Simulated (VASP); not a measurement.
# The band structure of ZrGeS

ZrGeS in the tetragonal space group P4/nmm, with a = 3.577 Å and c = 7.911 Å. The bands below were computed with r²SCAN in VASP (8 × 8 × 4 k-points). Zero is the Fermi level.

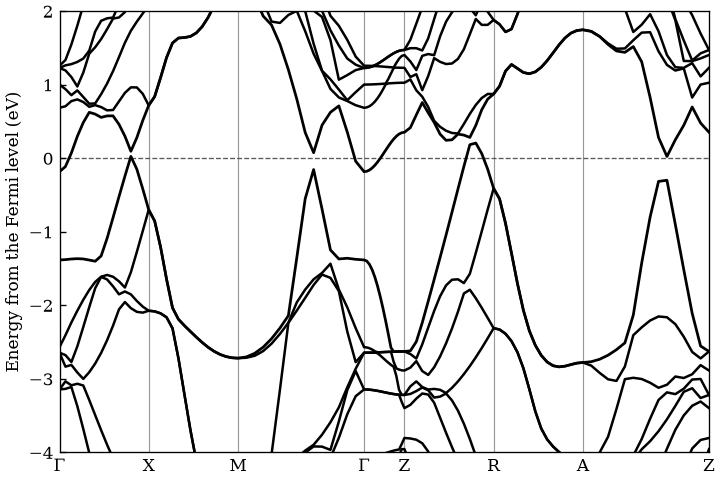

Two bands cross the Fermi level on these lines, so there is no gap. The lowest of them runs from −2.84 eV between A and R (about 27 % of the way from A) to 0.21 eV between R and Z (about 20 % of the way from R). Another, higher up, runs from −0.18 eV at Γ to 2.78 eV at M. Spin–orbit coupling isn't included.

Run time: 3.1 min on 4 MPI ranks of Intel Xeon Platinum 8488C (Sapphire Rapids), shared host (VASP, SCF and bands, r2SCAN, ZrGeS, 6 atoms, k-mesh 8×8×4, cutoff 410 eV).
